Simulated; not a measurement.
# AlAs (F-43m): phonons and vibrational spectra

Aim: the vibrations of AlAs (F-43m), their spectra, and whether the structure is stable.

Program: an electronic-structure code. Level of theory: DFT PBE, scalar-relativistic, plane waves, PAW. Results are calculated unless marked as measured.

## Step 1: The structure

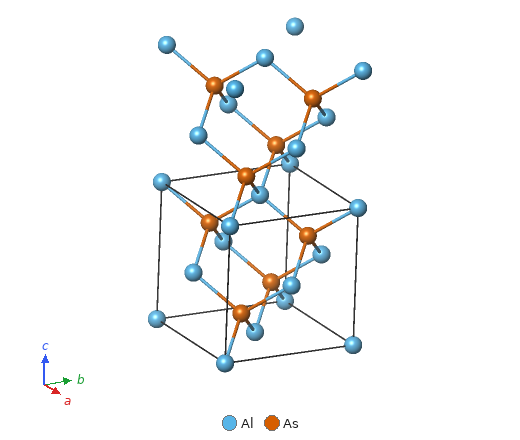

The cell as given, slightly off an axis (aluminium blue, arsenic orange). 1×1×2 cells are drawn. This picture shows the conventional cell, with its axes. Bonds to atoms that aren't drawn are left out. Some periodic images of atoms are drawn too.

## Step 2: Relaxation

The cell and atoms are relaxed, since residual forces and stress would shift the frequencies.

File input.yaml:

```yaml
crystal:
  lattice:
    - [0.0, 2.8304, 2.8304]
    - [2.8304, 0.0, 2.8304]
    - [2.8304, 2.8304, 0.0]
  atoms:
    - { symbol: Al, position: [0.0, 0.0, 0.0] }
    - { symbol: As, position: [0.25, 0.25, 0.25] }
kpoints:
  mp_grid: { grid: [8, 8, 8] }
hamiltonian:
  xc: pbe
scf:
  occupations: { method: gaussian, width: 0.02 }
output:
  forces: true
  stress: true
  eigenvalues: true
  write_density: true
  write_potential: true
  elf: true
  volumetric_format: npy
relax:
  adjacent_minimum: "off"
  f_tol: 0.005
  max_steps: 80
  cell: { stress_tol: 0.05 }
```

The run is started by

```
$ dft run input.yaml --threads 4 --pin off --max-ram 7168MiB --backend cpu --events-out ev --progress --plain --runs-dir out
```

Numbers of over 12 decimals in the logs are rounded to 6 here.

What it wrote:

```text
Engine: dft, x86_64-unknown-linux-gnu
Pseudopotentials: kind: paw
Pseudopotential: Al, paw, valence charge 3, recommended cutoff 420 eV (normal), Al.paw
Pseudopotential: As, paw, valence charge 15, recommended cutoff 420 eV (normal), As.paw
Functional definition: PBE
  parameter kappa = 0.804
  parameter beta = 0.066725
  exchange = pbe_x(kappa = kappa, mu = beta*pi^2/3)
  correlation = pbe_c(beta = beta)
Crystal: 2 atoms, lattice volume = 45.350 Å³
Basis set: ecut = 420 eV, 893 PW (Γ), exchange–correlation on 54×54×54 points (8 copies of the dense FFT grid, shifted against one another)
Bands: 13, of which v1, the nominal top of the filled ones, is band 9 counted from 1 (8 counted from 0)
Symmetry: 24 space group operations
Space group: F-43m (ITA 216), of the structure as read, at distance tolerance 3.6e-5 Å
k-points: 29 of 512 (time reversal used)
Non-local potential: Al, projectors of the file, l = 0: 2, l = 1: 2, l = 2: 1
Non-local potential: As, projectors of the file, l = 0: 2, l = 1: 2, l = 2: 3, l = 3: 1
PAW form: soft (Blöchl's): semilocal exchange-correlation on the pseudo side does not see the compensation charge
PAW one-centre angular grid: Al, 110 points (default); XC on 64 Gauss nodes
PAW one-centre angular grid: As, 590 points (default); XC on 64 Gauss nodes
Initial density: superposition of atomic densities (neutral atoms: chi_scale 0, normalization atom), corrected by the library's trained network
Initial wavefunctions: pseudopotential atomic-orbital guess
Functional: x = pbe(κ = 0.804, μ = 0.219515), c = pbe(β = 0.066725)
SCF iter   1: F=—  HF=-5394.602308 eV  |F-HF|=—  |Δ(HF+E_count)|=         —  Δρ=1.65e-3  dr2=2.26e-3  ethr=1.77e-3  ⟨swp⟩=6.0  Hψ=2352  notcnv=0
preconditioner: auto → none  [insulator: Δε(μ)=1.420 eV  Ē_g=9.908 eV  σ=0.020 eV  W_gap=1.00  n_scr=14 (ndim 8)  ℏωp=15.6 eV  f_vac=0.006  D(μ)=0.00/eV (n_scr^D=0)  ε∞_Penn≈3.5]
SCF iter   2: F=—  HF=-5394.601576 eV  |F-HF|=—  |Δ(HF+E_count)|=   7.32e-4  Δρ=4.89e-4  dr2=1.04e-4  ethr=1.26e-5  ⟨swp⟩=2.1  Hψ=803  notcnv=0
SCF iter   3: F=—  HF=-5394.601618 eV  |F-HF|=—  |Δ(HF+E_count)|=   4.19e-5  Δρ=1.97e-4  dr2=1.22e-5  ethr=5.80e-7  ⟨swp⟩=2.0  Hψ=462  notcnv=0
SCF iter   4: F=—  HF=-5394.601586 eV  |F-HF|=—  |Δ(HF+E_count)|=   3.19e-5  Δρ=2.08e-5  dr2=1.01e-7  ethr=6.76e-8  ⟨swp⟩=2.0  Hψ=490  notcnv=0
iter 5 did not close the SCF: its close was put off for the readings that it lacked (scf_convergence_deferred on its scf_iter line)
SCF iter   5: F=-5394.601586 eV  HF=-5394.601586 eV  |F-HF|=4.59e-8  |Δ(HF+E_count)|=   1.62e-7  Δρ=4.65e-6  dr2=1.20e-8  ethr=5.59e-10  ⟨swp⟩=2.0  Hψ=638  notcnv=0
SCF iter   6: F=-5394.601586 eV  HF=-5394.601586 eV  |F-HF|=7.26e-10  |Δ(HF+E_count)|=   1.98e-8  Δρ=1.23e-6  dr2=3.55e-10  ethr=6.68e-11  ⟨swp⟩=5.0  Hψ=1967  notcnv=0
SCF 1 converged in 6 iterations: F = -5394.601586 eV  dr2 = 3.55e-10
  greatest PAW one-centre occupation: 0.999 electrons in one spin orbital (limit 2), on the As atom at site 1 (counted from 0), in its partial waves of l = 2
relax step   1: F+E_penalty+E_count = -5394.60158571 eV  Δ(F+E_penalty+E_count) = +0.000e0 eV  max|allowed force component| = 8.905e-17 eV/Å  Δτ_max = 0.0000 Å  P = +2.587 GPa  Ω = 45.350 Å³  (6 SCF iters, dr2 threshold 1.00e-7 eV, accepted)
Crystal: 2 atoms, lattice volume = 46.757 Å³
Basis set: ecut = 420 eV, 941 PW (Γ), exchange–correlation on 54×54×54 points (8 copies of the dense FFT grid, shifted against one another)
Initial density: handed on by an earlier stage of this run
Initial wavefunctions: those handed on with the density
iter 1 solved again at ethr=6.76e-6 eV; its pass at ethr=3.10e-3 eV (dr2=1.22e-3 eV) is discarded
SCF iter   1: F=—  HF=-5394.614189 eV  |F-HF|=—  |Δ(HF+E_count)|=         —  Δρ=1.28e-3  dr2=1.21e-3  ethr=6.76e-6  ⟨swp⟩=1.1  Hψ=2688  notcnv=0
preconditioner: auto → none  [insulator: Δε(μ)=1.486 eV  Ē_g=9.755 eV  σ=0.020 eV  W_gap=1.00  n_scr=14 (ndim 8)  ℏωp=15.4 eV  f_vac=0.010  D(μ)=0.00/eV (n_scr^D=0)  ε∞_Penn≈3.5]
SCF iter   2: F=—  HF=-5394.613961 eV  |F-HF|=—  |Δ(HF+E_count)|=   2.28e-4  Δρ=5.60e-4  dr2=1.65e-4  ethr=6.72e-6  ⟨swp⟩=2.4  Hψ=473  notcnv=0
SCF iter   3: F=—  HF=-5394.613912 eV  |F-HF|=—  |Δ(HF+E_count)|=   4.95e-5  Δρ=1.43e-4  dr2=1.66e-5  ethr=9.14e-7  ⟨swp⟩=2.7  Hψ=645  notcnv=0
SCF iter   4: F=—  HF=-5394.613908 eV  |F-HF|=—  |Δ(HF+E_count)|=   3.56e-6  Δρ=4.51e-5  dr2=6.03e-7  ethr=9.22e-8  ⟨swp⟩=2.0  Hψ=638  notcnv=0
SCF iter   5: F=-5394.613909 eV  HF=-5394.613909 eV  |F-HF|=1.10e-8  |Δ(HF+E_count)|=   6.23e-7  Δρ=5.13e-6  dr2=1.01e-8  ethr=1.11e-9  ⟨swp⟩=9.3  Hψ=2553  notcnv=0
SCF 2 converged in 5 iterations: F = -5394.613909 eV  dr2 = 1.01e-8
relax step   2: F+E_penalty+E_count = -5394.61390894 eV  Δ(F+E_penalty+E_count) = -1.232e-2 eV  max|allowed force component| = 1.077e-17 eV/Å  Δτ_max = 0.0000 Å  P = +0.335 GPa  Ω = 46.757 Å³  energy of the carried Pulay correction = -2.535e-4 eV  (5 SCF iters, dr2 threshold 2.00e-7 eV, accepted)
Crystal: 2 atoms, lattice volume = 46.974 Å³
iter 1 solved again at ethr=1.57e-7 eV; its pass at ethr=3.10e-3 eV (dr2=2.83e-5 eV) is discarded
SCF iter   1: F=—  HF=-5394.614165 eV  |F-HF|=—  |Δ(HF+E_count)|=         —  Δρ=1.90e-4  dr2=2.70e-5  ethr=1.57e-7  ⟨swp⟩=2.0  Hψ=2544  notcnv=0
preconditioner: auto → none  [insulator: Δε(μ)=1.502 eV  Ē_g=9.735 eV  σ=0.020 eV  W_gap=1.00  n_scr=14 (ndim 8)  ℏωp=15.3 eV  f_vac=0.007  D(μ)=0.00/eV (n_scr^D=0)  ε∞_Penn≈3.5]
SCF iter   2: F=—  HF=-5394.614109 eV  |F-HF|=—  |Δ(HF+E_count)|=   5.59e-5  Δρ=8.43e-5  dr2=3.76e-6  ethr=1.50e-7  ⟨swp⟩=2.5  Hψ=478  notcnv=0
SCF iter   3: F=—  HF=-5394.614109 eV  |F-HF|=—  |Δ(HF+E_count)|=   1.11e-7  Δρ=2.14e-5  dr2=3.75e-7  ethr=2.09e-8  ⟨swp⟩=3.0  Hψ=652  notcnv=0
SCF iter   4: F=-5394.614109 eV  HF=-5394.614109 eV  |F-HF|=1.20e-8  |Δ(HF+E_count)|=   6.55e-8  Δρ=6.81e-6  dr2=1.39e-8  ethr=1.11e-9  ⟨swp⟩=8.9  Hψ=2728  notcnv=0
SCF 3 converged in 4 iterations: F = -5394.614109 eV  dr2 = 1.39e-8
relax step   3: F+E_penalty+E_count = -5394.61410931 eV  Δ(F+E_penalty+E_count) = -2.004e-4 eV  max|allowed force component| = 2.132e-17 eV/Å  Δτ_max = 0.0000 Å  P = +0.019 GPa  Ω = 46.974 Å³  energy of the carried Pulay correction = -2.919e-4 eV  (4 SCF iters, dr2 threshold 2.00e-7 eV, accepted)
Basis set: ecut = 420 eV, 941 PW (Γ), exchange–correlation on 60×60×60 points (8 copies of the dense FFT grid, shifted against one another)
Initial wavefunctions: pseudopotential atomic-orbital guess (no wavefunctions were taken with the density)
iter 1 solved again at ethr=1.53e-7 eV; its pass at ethr=3.10e-3 eV (dr2=2.75e-5 eV) is discarded
SCF iter   1: F=—  HF=-5394.614435 eV  |F-HF|=—  |Δ(HF+E_count)|=         —  Δρ=2.87e-5  dr2=5.59e-8  ethr=1.53e-7  ⟨swp⟩=2.7  Hψ=3229  notcnv=0
preconditioner: auto → none  [insulator: Δε(μ)=1.503 eV  Ē_g=9.736 eV  σ=0.020 eV  W_gap=1.00  n_scr=14 (ndim 8)  ℏωp=15.3 eV  f_vac=0.006  D(μ)=0.00/eV (n_scr^D=0)  ε∞_Penn≈3.5]
SCF iter   2: F=—  HF=-5394.614443 eV  |F-HF|=—  |Δ(HF+E_count)|=   8.05e-6  Δρ=1.53e-5  dr2=2.13e-8  ethr=3.11e-10  ⟨swp⟩=2.0  Hψ=638  notcnv=0
SCF iter   3: F=—  HF=-5394.614444 eV  |F-HF|=—  |Δ(HF+E_count)|=   9.14e-7  Δρ=4.40e-6  dr2=1.88e-9  ethr=1.19e-10  ⟨swp⟩=2.0  Hψ=493  notcnv=0
SCF iter   4: F=—  HF=-5394.614444 eV  |F-HF|=—  |Δ(HF+E_count)|=   8.09e-8  Δρ=7.03e-7  dr2=1.30e-10  ethr=1.04e-11  ⟨swp⟩=2.0  Hψ=638  notcnv=0
SCF iter   5: F=-5394.614444 eV  HF=-5394.614444 eV  |F-HF|=2.18e-11  |Δ(HF+E_count)|=   1.35e-9  Δρ=1.35e-7  dr2=7.10e-12  ethr=1.00e-12  ⟨swp⟩=5.9  Hψ=1440  notcnv=0
SCF 4 converged in 5 iterations: F = -5394.614444 eV  dr2 = 7.10e-12
relax step   4: F+E_penalty+E_count = -5394.61444365 eV  Δ(F+E_penalty+E_count) = -3.343e-4 eV  max|allowed force component| = 2.046e-17 eV/Å  Δτ_max = 0.0000 Å  P = +0.029 GPa  Ω = 46.974 Å³  stress off target by 2.87e-2 GPa  SCF on the basis re-selected at this cell (its energy is not comparable with the rows above)  (5 SCF iters)
basis re-selected at this cell: Δ(F+E_penalty+E_count) = -3.343e-4 eV, ΔP = +0.010 GPa vs the last step (what re-selecting the basis moved, of the pressure what is left beyond the Pulay correction that the steps carried, after the strain that the cell walked since its last selection, with what the two solves' SCF thresholds leave and, on support functions, any second-order correction that the steps lacked; it is no measure of the basis error at this ecutwfc). The dense FFT grid was sized anew with the basis: this SCF ran on 30×30×30 points, the steps before it on 27×27×27, so part of this shift can come from that change (see relax.cell in the input reference). [rest of the remark cut]
SCF converged after 5 iterations
Free energy (F): -5394.614444 eV
Harris-Foulkes:  -5394.614444 eV  (|F-HF|=2.18e-11)
Internal energy: -5394.614444 eV  (E = F + TS)
E sigma→0 (E₀):  -5394.614444 eV
Fermi energy:    6.739661 eV
--- Per-component energies (eV) ---
  E_band       = -272.491904
  E_kinetic    = 125.795553
  E_local      = -2140.708325  (includes V_loc(G=0)·N_el)
  E_nonlocal   = -660.042623
  E_hartree    = 1141.378258
  E_xc         = -118.644977
  E_vxc        = -107.843186  (∫ρ·V_xc dr)
  E_paw        = -2303.044593  (= ΣΔE_a)
  E_vpaw       = 227.550045  (= ΣTr[D̂ρ^β])
  E_aug_tail   = 0.000007  (compensation charges beyond the density's cutoff)
  E_ewald      = -1439.347743
  E_smearing   = -0.000000  (= −TS)
  E_closure    = -0.000000  (closes the sum)
  Σ components = -5394.614444   (vs F -5394.614444, Δ=0.00e0)
--- Forces (eV/Å), atoms counted from 1 ---
  atom   1  Al     0.00000000     0.00000000    -0.00000000
  atom   2  As    -0.00000000    -0.00000000     0.00000000
  max |Σ_I F_I| component: 3.77e-17 eV/Å
--- Stress (GPa, compression-positive) ---
        0.028682      -0.000000      -0.000000
       -0.000000       0.028682       0.000000
       -0.000000       0.000000       0.028682
  P = ⅓ Tr σ = 0.0287 GPa (0.287 kbar)
--- Band table (eV; the first three rows and the last of 29) ---
  k-point 0: bands = [... 5 lower, -5.6825, 5.9880, 5.9880, 5.9880, 7.7663, 10.2301, 10.2301, 10.2301]
  k-point 1: bands = [... 5 lower, -5.5368, 4.5657, 5.8334, 5.8334, 8.5700, 10.5024, 10.5024, 10.5820]
  k-point 2: bands = [... 5 lower, -5.1341, 2.6698, 5.5268, 5.5268, 8.4614, 10.8458, 10.8458, 12.2372]
  k-point 28: bands = [... 5 lower, -3.8035, 1.0041, 2.9509, 3.2896, 10.3044, 11.4542, 11.5733, 12.0142]
--- Relaxed structure (3 steps of the walk, 3 accepted, 1 SCFs on fresh bases) ---
  F+E_penalty+E_count = -5394.61444365 eV   max|allowed force component| = 2.046e-17 eV/Å   (the final SCF, on the basis selected at the relaxed cell)
  cell:  # Å, volume = 46.9744 Å³
    - [0, 2.863807, 2.863807]
    - [2.863807, 0, 2.863807]
    - [2.863807, 2.863807, 0]
  atoms:
    - { symbol: Al, position: [0, 0, 0] }
    - { symbol: As, position: [0.25, 0.25, 0.25] }
```

Run time: 1.1 s. Hardware: 4 threads of AMD EPYC 9R45, shared host; peak memory 0.42 GiB; 3.4 s of CPU time.

Step by step:

```
step  energy less that of the first step (eV)  largest force component (eV/Å)  pressure (GPa)  volume (Å³)
   1                                   0.0000                          0.0000            2.59        45.35
   2                                  -0.0123                          0.0000            0.33        46.76
   3                                  -0.0125                          0.0000            0.02        46.97
  4*                                  -0.0129                          0.0000            0.03        46.97
```

Relaxation steps marked * repeat the geometry before them on a plane-wave basis chosen anew for their cell, so energy and pressure can jump there.

The run keeps the 24 symmetry operations that it works with, so distortions that break them were not tested.

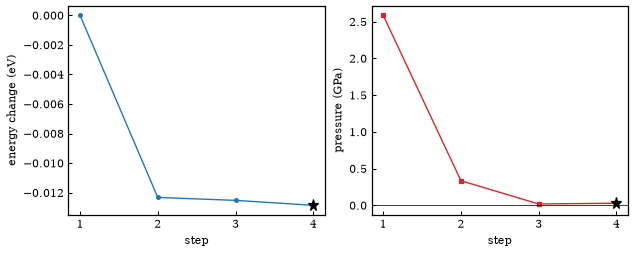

Energy and pressure along the relaxation. Stars mark steps on a basis chosen anew.

```
conventional cell, symmetrised  before  after  change
                         a (Å)   5.661  5.728  +1.2 %
                         b (Å)   5.661  5.728  +1.2 %
                         c (Å)   5.661  5.728  +1.2 %
              volume (Å³/atom)   22.67  23.49  +3.6 %
```

Final coordinates:

```xyz
2
Lattice="0.0000 2.8638 2.8638 2.8638 0.0000 2.8638 2.8638 2.8638 0.0000" Properties=species:S:1:pos:R:3 pbc="T T T"
Al    0.0000    0.0000    0.0000
As    1.4319    1.4319    1.4319
```

Numbers from this step:

| Property | Result |
| --- | --- |
| pressure | 0.02868 GPa |
| gap on the k-mesh | 1.503 eV |
| volume per atom | 23.49 Å³ |
| direct gap on mesh | 1.778 eV |

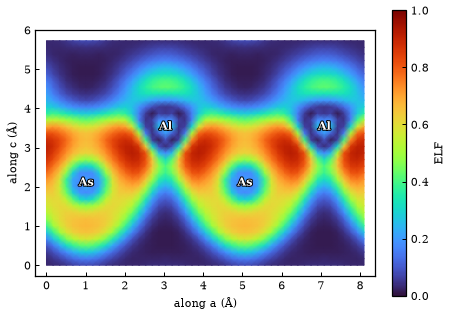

ELF in the ac plane of a cell with a along [110], b along [-110] and c along [001] of the cube at fractional y = 0.000, with atoms of Al and As within 0.2 Å of it. It is the smooth field of the valence electrons, not physical close to the nuclei. The map starts off the cell's origin, so that atoms lie inside it.

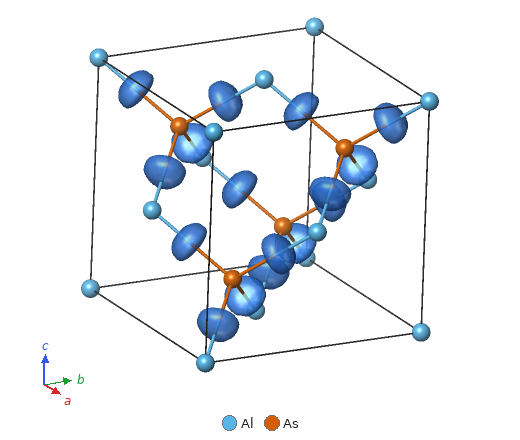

Surface of ELF = 0.84. Bonds to atoms that aren't drawn are left out.

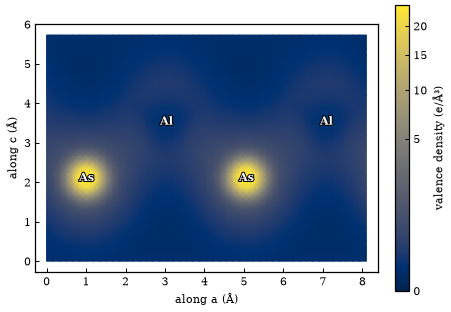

Valence density in the ac plane of a cell with a along [110], b along [-110] and c along [001] of the cube at fractional y = 0.000, with atoms of Al and As within 0.2 Å of it. It is the smooth field of the valence electrons, not physical close to the nuclei. The map starts off the cell's origin, so that atoms lie inside it. The colour scale is stretched toward low values.

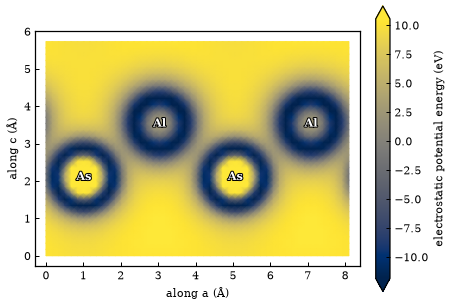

Electrostatic potential energy in the ac plane of a cell with a along [110], b along [-110] and c along [001] of the cube at fractional y = 0.000, with atoms of Al and As within 0.2 Å of it. With pseudopotentials it is smooth inside the atoms' cores, unlike the true potential. The map starts off the cell's origin, so that atoms lie inside it.

In this step the volume went from 22.67 to 23.49 Å³/atom.

## Step 3: Relaxing to small forces for the phonons

Phonons need a cell at rest on their own settings, so the relaxation is repeated with tight tolerances on forces and stress on the k mesh and occupations of the first response run.

File input.yaml:

```yaml
crystal:
  lattice:
    - [0.0, 2.8638066099, 2.8638066099]
    - [2.8638066099, 0.0, 2.8638066099]
    - [2.8638066099, 2.8638066099, 0.0]
  atoms:
    - { symbol: Al, position: [0.0, 0.0, 0.0] }
    - { symbol: As, position: [0.25, 0.25, 0.25] }
kpoints:
  mp_grid: { grid: [8, 8, 8] }
hamiltonian:
  xc: pbe
scf:
  occupations: { method: fixed }
output:
  forces: true
  stress: true
  eigenvalues: true
relax:
  adjacent_minimum: "off"
  f_tol: 0.001
  max_steps: 60
  cell: { stress_tol: 0.01 }
```

What it wrote:

```text
[...]
Crystal: 2 atoms, lattice volume = 46.974 Å³
Basis set: ecut = 420 eV, 941 PW (Γ), exchange–correlation on 60×60×60 points (8 copies of the dense FFT grid, shifted against one another)
Bands: 13, of which v1, the nominal top of the filled ones, is band 9 counted from 1 (8 counted from 0)
Symmetry: 24 space group operations
[...]
k-points: 29 of 512 (time reversal used)
[...]
k-point 28: bands = [... 5 lower, -3.8067, 1.0010, 2.9482, 3.2868, 10.3003, 11.4482, 11.5679, 12.0097]
--- Relaxed structure (2 steps of the walk, 2 accepted, 1 SCFs on fresh bases) ---
[...]
cell:  # Å, volume = 46.9923 Å³
    - [0, 2.864171, 2.864171]
    - [2.864171, 0, 2.864171]
    - [2.864171, 2.864171, 0]
  atoms:
    - { symbol: Al, position: [0, 0, 0] }
    - { symbol: As, position: [0.25, 0.25, 0.25] }
[key lines of the parts left out:]
SCF converged after 6 iterations
Free energy (F): -5394.614455 eV
Fermi energy:    5.983970 eV
P = ⅓ Tr σ = 0.0030 GPa (0.030 kbar)
```

The job ended after 0.83 s (4 threads; peak memory 0.41 GiB).

Little changed from the start: no atom moved by 0.005 Å and no cell edge by 0.1 %.

Numbers from this step:

- pressure: 0.002955 GPa
- gap on the k-mesh: 1.504 eV
- volume per atom: 23.50 Å³
- direct gap on mesh: 1.775 eV

The forces vanish by symmetry and the pressure is 0.003 GPa, within the tolerances set. The cell now holds 23.50 Å³/atom.

[end of part 1 of 2]

[Logs are printed without paths, hosts, clocks, repeated set-up lines and the standing remarks that a program may print on its own settings, such as how far it seeks lower states.]

[Hosts, paths, dates, database ids (printed as entryN), source tags and the programs' standing remarks are cut or masked in the printed files.]
